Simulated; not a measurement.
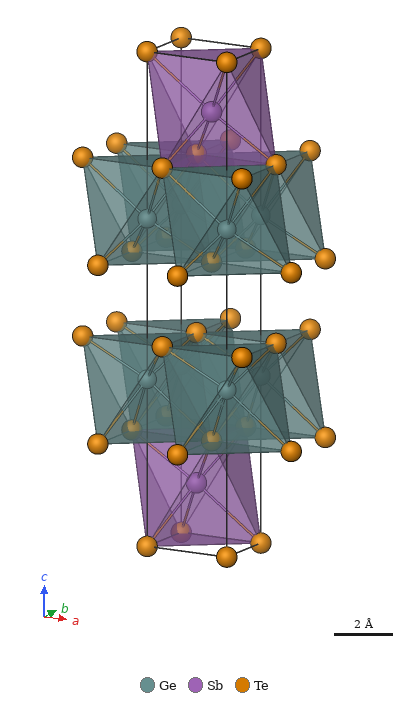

Fig. 1: The structure as given in the input (polyhedral view of the cell of the calculation, seen slightly off an axis; polyhedra are completed across the faces of the cell).

Single-point calculation of Ge₂Sb₂Te₅

- system: Ge₂Sb₂Te₅ (P-3m1, 9 atoms in the cell)
- method: DFT PBEsol, scalar-relativistic, plane waves, PAW, PAW set soft_1, no spin polarisation

The structure derives from a Materials Project entry. Figures and captions count atoms from 1; the log counts them from 0 in places.

### Log
```
Warning: [file] the record states the generating functional pbe (its physics header spells it `PBE`), which answers neither for hamiltonian.xc's functional nor for the pbesol family's — results may be inconsistent (PPs are generated against a specific XC)
Warning: [file] the record states the generating functional pbe (its physics header spells it `PBE`), which answers neither for hamiltonian.xc's functional nor for the pbesol family's — results may be inconsistent (PPs are generated against a specific XC)
Warning: [file] the record states the generating functional pbe (its physics header spells it `PBE`), which answers neither for hamiltonian.xc's functional nor for the pbesol family's — results may be inconsistent (PPs are generated against a specific XC)
Engine: dft, aarch64-unknown-linux-gnu
Pseudopotentials: kind: paw
Pseudopotential: Ge, paw, valence charge 14, recommended cutoff 420 eV (normal), [file]
Pseudopotential: Sb, paw, valence charge 15, recommended cutoff 420 eV (normal), [file]
Pseudopotential: Te, paw, valence charge 16, recommended cutoff 420 eV (normal), [file]
Functional definition: PBEsol
  exchange = pbesol_x
  correlation = pbesol_c
Crystal: 9 atoms, lattice volume = 250.617 Å³
Basis set: ecut = 420 eV, 4895 PW (Γ), exchange–correlation on 60×60×240 points (8 copies of the dense FFT grid, shifted against one another)
Bands: 83, of which v1, the nominal top of the filled ones, is band 69 counted from 1 (68 counted from 0)
Symmetry: 12 space group operations
Space group: P-3m1 (ITA 164), of the structure as read, at distance tolerance 6.3e-5 Å
k-points: 24 of 162
Non-local potential: Ge, projectors of the file, l = 0: 2, l = 1: 2, l = 2: 3, l = 3: 1
Non-local potential: Sb, projectors of the file, l = 0: 2, l = 1: 2, l = 2: 2, l = 3: 1
Non-local potential: Te, projectors of the file, l = 0: 2, l = 1: 2, l = 2: 2, l = 3: 1
PAW form: soft (Blöchl's): semilocal exchange-correlation on the pseudo side does not see the compensation charge
PAW frozen core: Ge, regenerated for the run's functional, and the local potential with it (the file was generated under x = pbe(κ = 0.804, μ = 0.2195149727645171), c = pbe(β = 0.06672455060314922))
PAW frozen core: Sb, regenerated for the run's functional, and the local potential with it (the file was generated under x = pbe(κ = 0.804, μ = 0.2195149727645171), c = pbe(β = 0.06672455060314922))
PAW frozen core: Te, regenerated for the run's functional, and the local potential with it (the file was generated under x = pbe(κ = 0.804, μ = 0.2195149727645171), c = pbe(β = 0.06672455060314922))
PAW one-centre angular grid: Ge, 590 points (default); XC on 64 Gauss nodes
PAW one-centre angular grid: Sb, 590 points (default); XC on 64 Gauss nodes
PAW one-centre angular grid: Te, 590 points (default); XC on 64 Gauss nodes
Initial density: superposition of atomic densities (chi_scale 0.1, normalization cell, long waves kept (reshape's long-wave potential 0.07 eV rms))
Initial wavefunctions: pseudopotential atomic-orbital guess
Functional: x = pbesol(κ = 0.804, μ = 0.12345679012345678), c = pbesol(β = 0.046)
SCF iter   1: F=—  HF=-55832.336698 eV  |F-HF|=—  |Δ(HF+E_count)|=         —  Δρ=1.64e-2  dr2=3.33e0  ethr=3.10e-3  ⟨swp⟩=6.4  Hψ=7641  notcnv=0  defer=5
preconditioner: auto → Kerker (q_TF=auto, 2.470 Å⁻¹)  [metal: Δε(μ)=0.029 eV  Ē_g=8.633 eV  σ=0.030 eV  W_gap=0.45  n_scr=66 (ndim 8)  ℏωp=16.3 eV  f_vac=0.002  D(μ)=2.04/eV (n_scr^D=6)]
SCF iter   2: F=—  HF=-55832.179382 eV  |F-HF|=—  |Δ(HF+E_count)|=   1.57e-1  Δρ=1.06e-2  dr2=1.79e0  ethr=2.41e-3  ⟨swp⟩=1.0  Hψ=2304  notcnv=0  defer=28
SCF iter   3: F=—  HF=-55832.036013 eV  |F-HF|=—  |Δ(HF+E_count)|=   1.43e-1  Δρ=2.58e-3  dr2=1.52e-1  ethr=1.30e-3  ⟨swp⟩=2.1  Hψ=2106  notcnv=0  defer=96
SCF iter   4: F=—  HF=-55832.026783 eV  |F-HF|=—  |Δ(HF+E_count)|=   9.23e-3  Δρ=1.56e-3  dr2=5.31e-2  ethr=1.10e-4  ⟨swp⟩=2.4  Hψ=3208  notcnv=0  defer=177
SCF iter   5: F=—  HF=-55832.021815 eV  |F-HF|=—  |Δ(HF+E_count)|=   4.97e-3  Δρ=7.09e-4  dr2=8.33e-3  ethr=3.85e-5  ⟨swp⟩=2.0  Hψ=2785  notcnv=0  defer=177
SCF iter   6: F=—  HF=-55832.021398 eV  |F-HF|=—  |Δ(HF+E_count)|=   4.17e-4  Δρ=4.23e-4  dr2=2.28e-3  ethr=6.03e-6  ⟨swp⟩=2.1  Hψ=3124  notcnv=0  defer=177
SCF iter   7: F=—  HF=-55832.020999 eV  |F-HF|=—  |Δ(HF+E_count)|=   3.99e-4  Δρ=1.85e-4  dr2=5.47e-4  ethr=1.65e-6  ⟨swp⟩=2.5  Hψ=3455  notcnv=0  defer=177
SCF iter   8: F=—  HF=-55832.020979 eV  |F-HF|=—  |Δ(HF+E_count)|=   1.96e-5  Δρ=7.02e-5  dr2=6.02e-5  ethr=3.97e-7  ⟨swp⟩=1.4  Hψ=1847  notcnv=0  defer=177
SCF iter   9: F=—  HF=-55832.021008 eV  |F-HF|=—  |Δ(HF+E_count)|=   2.82e-5  Δρ=2.82e-5  dr2=6.86e-6  ethr=4.36e-8  ⟨swp⟩=2.0  Hψ=2317  notcnv=0  defer=177
SCF iter  10: F=—  HF=-55832.021008 eV  |F-HF|=—  |Δ(HF+E_count)|=   2.84e-7  Δρ=9.77e-6  dr2=6.16e-7  ethr=4.97e-9  ⟨swp⟩=2.0  Hψ=3229  notcnv=0  defer=177
SCF iter  11: F=—  HF=-55832.021008 eV  |F-HF|=—  |Δ(HF+E_count)|=   5.44e-8  Δρ=4.52e-6  dr2=2.26e-7  ethr=4.46e-10  ⟨swp⟩=2.0  Hψ=3469  notcnv=0  defer=177
SCF iter  12: F=-55832.021008 eV  HF=-55832.021008 eV  |F-HF|=1.98e-8  |Δ(HF+E_count)|=   1.89e-9  Δρ=2.12e-6  dr2=4.13e-8  ethr=7.25e-11  ⟨swp⟩=17.2  Hψ=15980  notcnv=0
SCF 1 converged in 12 iterations: F = -55832.021008 eV  dr2 = 4.13e-8
  greatest PAW one-centre occupation: 0.998 electrons in one spin orbital (limit 2), on the Ge atom at site 1 (counted from 0), in its partial waves of l = 2
```

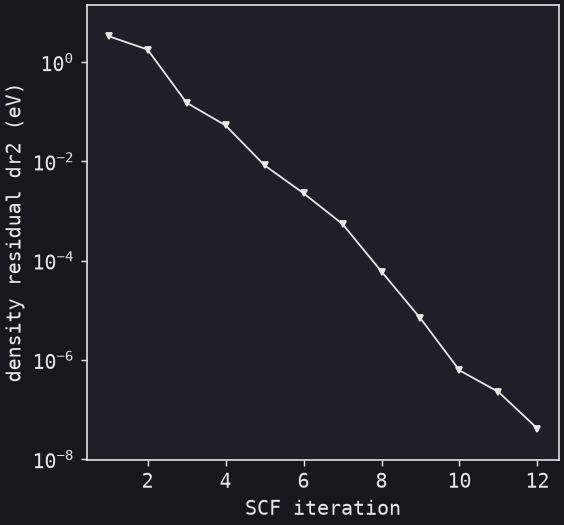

Fig. 2: Convergence of the self-consistent field: density residual dr2 against the SCF iteration. The residual falls at every step.

```
SCF converged after 12 iterations
Free energy (F): -55832.021008 eV
Harris-Foulkes:  -55832.021008 eV  (|F-HF|=1.98e-8)
Internal energy: -55832.020317 eV  (E = F + TS)
E sigma→0 (E₀):  -55832.020663 eV
Entropy (-TS):   -0.000691 eV (-0.077 meV/atom)
Fermi energy:    10.558428 eV
--- Per-component energies (eV) ---
  E_band       = -1788.692303
  E_kinetic    = 1376.688185
  E_local      = -15000.540090  (includes V_loc(G=0)·N_el)
  E_nonlocal   = 1551.152997
  E_hartree    = 7180.376659
  E_xc         = -952.425029
  E_vxc        = -828.654164  (∫ρ·V_xc dr)
  E_paw        = -35830.574493  (= ΣΔE_a)
  E_vpaw       = -3248.091405  (= ΣTr[D̂ρ^β])
  E_aug_tail   = 0.000723  (compensation charges beyond the density's cutoff)
  E_ewald      = -14161.072910
  E_core_change = 4.373642  (= ΣΔE_core)
  E_smearing   = -0.000691  (= −TS)
  E_closure    = 0.000000  (closes the sum)
  Σ components = -55832.021008   (vs F -55832.021008, Δ=0.00e0)
--- Forces (eV/Å), atoms counted from 1 ---
  atom   1  Ge    -0.00000000     0.00000000    -0.14873475
  atom   2  Ge     0.00000000    -0.00000000     0.14873475
  atom   3  Sb    -0.00000000     0.00000000    -0.14276790
  atom   4  Sb     0.00000000    -0.00000000     0.14276790
  atom   5  Te     0.00000000     0.00000000     0.00000000
  atom   6  Te    -0.00000000     0.00000000    -0.25592572
  atom   7  Te     0.00000000    -0.00000000     0.25592572
  atom   8  Te     0.00000000    -0.00000000     0.13546801
  atom   9  Te    -0.00000000     0.00000000    -0.13546801
  max |Σ_I F_I| component: 9.25e-18 eV/Å
--- Stress (GPa, compression-positive) ---
        3.050309       0.000000      -0.000000
       -0.000000       3.050309       0.000000
       -0.000000       0.000000       1.597734
  P = ⅓ Tr σ = 2.5661 GPa (25.661 kbar)
--- Band table (eV; the first three rows and the last of 24) ---
  k-point 0: bands = ["-26.9436", "-26.9436", "-26.9420", "-26.9420", "-26.9420", "-26.9420", "-26.9302", "-26.9302", "-26.9302", "-26.9302", "-26.6910", "-26.6768", "-26.6768", "-26.6284", "-26.6284", "-26.5614", "-26.5614", "-26.5601", "-26.5601", "-26.5437", "-26.5437", "-26.5395", "-26.5395", "-26.5358", "-26.5351", "-19.2514", "-19.2509", "-19.2502", "-19.2502", "-19.2492", "-19.2492", "-19.2433", "-19.2433", "-19.2430", "-19.2430", "-14.3622", "-14.3622", "-14.3622", "-14.3622", "-14.3483", "-14.3483", "-14.3483", "-14.3483", "-14.3446", "-14.3446", "-3.5509", "-3.1892", "-2.7493", "-2.0318", "-1.8233", "0.8382", "1.9486", "3.9030", "4.0948", "7.4283", "8.1233", "8.3695", "8.3695", "8.4944", "8.4944", "8.8495", "8.8495", "8.9963", "8.9963", "9.2094", "9.2094", "9.5223", "9.7784", "10.7629", "10.7629", "10.7929", "11.2158", "11.6761", "11.6761", "11.9780", "12.4154", "12.4154", "12.6738", "12.9712", "13.0468", "13.0468", "14.2082", "15.4861"]
  k-point 1: bands = ["-26.9436", "-26.9436", "-26.9420", "-26.9420", "-26.9420", "-26.9420", "-26.9302", "-26.9302", "-26.9302", "-26.9302", "-26.6910", "-26.6768", "-26.6768", "-26.6284", "-26.6284", "-26.5614", "-26.5614", "-26.5601", "-26.5601", "-26.5436", "-26.5436", "-26.5395", "-26.5395", "-26.5358", "-26.5351", "-19.2514", "-19.2509", "-19.2502", "-19.2502", "-19.2492", "-19.2492", "-19.2433", "-19.2433", "-19.2430", "-19.2430", "-14.3622", "-14.3622", "-14.3622", "-14.3622", "-14.3483", "-14.3483", "-14.3483", "-14.3483", "-14.3446", "-14.3446", "-3.5360", "-3.2513", "-2.5186", "-2.3880", "-1.6238", "0.7015", "2.2897", "3.2029", "4.6776", "7.0232", "8.3695", "8.3695", "8.4957", "8.4957", "8.8219", "8.8219", "8.8746", "8.8835", "9.0935", "9.0935", "9.1319", "9.1319", "9.9840", "10.7438", "10.8104", "10.8104", "11.2456", "11.5485", "11.5485", "11.9875", "12.6048", "12.7072", "12.7072", "12.8308", "12.8308", "13.0309", "14.2305", "15.2878"]
  k-point 2: bands = ["-26.9434", "-26.9434", "-26.9421", "-26.9421", "-26.9420", "-26.9420", "-26.9302", "-26.9302", "-26.9299", "-26.9299", "-26.6908", "-26.6769", "-26.6768", "-26.6283", "-26.6280", "-26.5614", "-26.5611", "-26.5601", "-26.5596", "-26.5438", "-26.5438", "-26.5398", "-26.5394", "-26.5355", "-26.5348", "-19.2511", "-19.2509", "-19.2503", "-19.2500", "-19.2499", "-19.2490", "-19.2433", "-19.2431", "-19.2426", "-19.2424", "-14.3627", "-14.3627", "-14.3618", "-14.3617", "-14.3485", "-14.3485", "-14.3482", "-14.3482", "-14.3443", "-14.3442", "-3.4228", "-3.0659", "-2.6299", "-1.9207", "-1.7318", "0.8940", "1.9800", "3.7263", "3.9636", "6.9431", "7.3376", "7.4630", "7.7020", "7.9461", "8.1112", "8.1568", "8.6689", "8.6907", "8.8102", "9.2722", "9.2854", "9.5194", "10.0517", "10.6613", "10.9918", "11.1220", "11.3847", "11.7826", "11.9566", "12.3159", "12.6345", "12.9423", "13.0789", "13.0968", "13.3207", "13.5663", "14.3535", "14.9753"]
  k-point 23: bands = ["-26.9427", "-26.9427", "-26.9426", "-26.9426", "-26.9417", "-26.9417", "-26.9284", "-26.9284", "-26.9283", "-26.9283", "-26.6892", "-26.6776", "-26.6776", "-26.6264", "-26.6264", "-26.5602", "-26.5585", "-26.5585", "-26.5577", "-26.5460", "-26.5430", "-26.5430", "-26.5388", "-26.5329", "-26.5329", "-19.2539", "-19.2539", "-19.2529", "-19.2515", "-19.2461", "-19.2461", "-19.2396", "-19.2396", "-19.2394", "-19.2393", "-14.3649", "-14.3649", "-14.3607", "-14.3607", "-14.3492", "-14.3492", "-14.3488", "-14.3488", "-14.3416", "-14.3416", "-1.1763", "-1.1763", "-0.9382", "-0.7241", "-0.7241", "0.4439", "0.4439", "1.6260", "1.7154", "4.6560", "4.8658", "4.8658", "5.5080", "5.5715", "5.5715", "6.2758", "6.2758", "6.6208", "7.8818", "7.8818", "8.4739", "8.6028", "8.6028", "8.8218", "11.5566", "11.5566", "11.7241", "12.5442", "12.5442", "12.5494", "14.8421", "14.8421", "15.0483", "15.1032", "15.3278", "15.3278", "16.2315", "16.2762"]
```

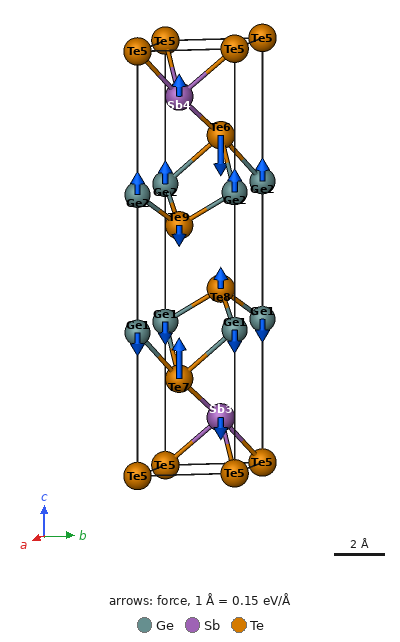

Fig. 3: Forces on the atoms as blue arrows (ball-and-stick view of the cell of the calculation, seen slightly off an axis; atoms are numbered from 1 in the order of the input). The largest act on Te6, Te7 (0.26 eV/Å); Ge1, Ge2 (0.15 eV/Å); Sb3, Sb4 (0.14 eV/Å); Te8, Te9 (0.14 eV/Å). The geometry is not a stationary point of this energy.

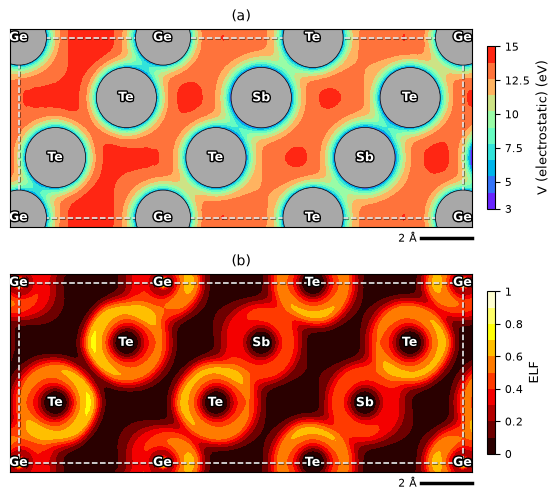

Fig. 4: (a) electrostatic potential energy of an electron; (b) electron localisation function on the (110) plane of the conventional cell. Grey discs, where drawn, cover atomic cores. Atoms in the plane: Ge, Sb and Te. Ge–Te (2.76 Å): the ELF is about 0.70 at the midpoint. Sb–Te (2.95 Å): the ELF is about 0.60 at the midpoint. Sb–Te (3.11 Å): the ELF is about 0.45 at the midpoint. Ge–Te (3.14 Å): the ELF peaks at about 0.60 in the valence shell of Te, 1.2 Å from its nucleus, and drops to about 0.35 between the two atoms. The strong features right at Ge lie inside the PAW spheres (semicore, d or f shells) and say nothing about bonding. Outside the cores the potential energy rises away from the atoms and is highest about 2.6 Å from the nearest atoms; outside the discs it spans about 11 eV, and its zero is arbitrary. In a PAW calculation such maps are meaningful between the atoms, not at the nuclei.

The run was set up as follows.

### The input
```yaml
crystal:
  lattice:
    - [4.0763, 0.0, 0.0]
    - [-2.03815, 3.5301793534, 0.0]
    - [0.0, 0.0, 17.416]
  atoms:
    - { symbol: Ge, position: [0.0, 0.0, 0.3377431858] }
    - { symbol: Ge, position: [0.0, 0.0, 0.6622568142] }
    - { symbol: Sb, position: [0.3333333333, 0.6666666667, 0.1166512047] }
    - { symbol: Sb, position: [0.6666666667, 0.3333333333, 0.8833487953] }
    - { symbol: Te, position: [0.0, 0.0, 0.0] }
    - { symbol: Te, position: [0.3333333333, 0.6666666667, 0.7813977855] }
    - { symbol: Te, position: [0.6666666667, 0.3333333333, 0.2186022145] }
    - { symbol: Te, position: [0.3333333333, 0.6666666667, 0.420221294] }
    - { symbol: Te, position: [0.6666666667, 0.3333333333, 0.579778706] }
basis:
  ecutwfc: 420
kpoints:
  mp_grid: { grid: [9, 9, 2] }
hamiltonian:
  xc: pbesol
  pseudopotentials: { kind: paw, paw: { folder: soft_1 } }
scf:
  occupations: { method: gaussian, width: 0.03 }
output:
  forces: true
  stress: true
  eigenvalues: true
  write_density: true
  write_potential: true
  elf: true
  volumetric_format: npy
```

Command:
```bash
dft run input.yaml --threads 2 --pin off --max-ram 4096MiB --backend cpu --events-out ev --progress --plain --runs-dir out
```

### Results in brief

| quantity | value |
| --- | --- |
| outcome | converged |
| space group (tolerance 0.01 Å) | P-3m1 (164) |
| electrons treated | 138 |
| free energy | −55832.0210 eV |
| Fermi energy | 10.558 eV |
| gap on the k-point mesh | none (metallic) |
| pressure | 2.57 GPa |
| largest force (length of the vector) | 0.256 eV/Å |
| hardware | 2 threads of Arm Neoverse N1, 98 GiB of memory available, shared host |
| wall time | 42 s (CPU time 79 s) |
| peak memory | 0.75 GiB |

### Notes

Warnings of the run: the PAW datasets were made with another functional.
